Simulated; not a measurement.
# Which axis? Three views of ZrO₂

ZrO₂, orthorhombic, space group Pnma (No. 62); a = 7.646 Å, b = 3.425 Å and c = 5.394 Å. This is the relaxed structure, by PBEsol.

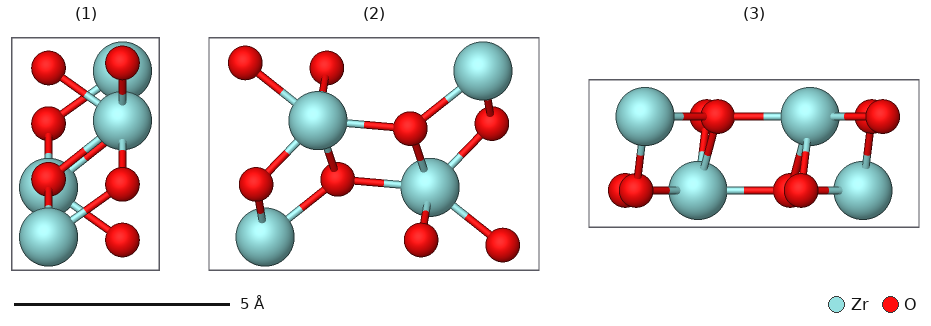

**Panel (1) looks down which axis?** Down a: its outline is spanned by b and c (3.42 by 5.39 Å), which the scale bar confirms.

**Panel (2) looks down which axis?** Down b: its outline is spanned by a and c (7.65 by 5.39 Å), which the scale bar confirms.

**Panel (3) looks down which axis?** Down c: its outline is spanned by a and b (7.65 by 3.42 Å), which the scale bar confirms.

This is not the usual form of ZrO₂, which has the space group P2₁/c.

Cost of the run (cell relaxation, PBEsol, ZrO2, 12 atoms, k-mesh 4×6×4, cutoff 600 eV): 71 s of wall time on 4 threads of Arm Neoverse V1, shared host.
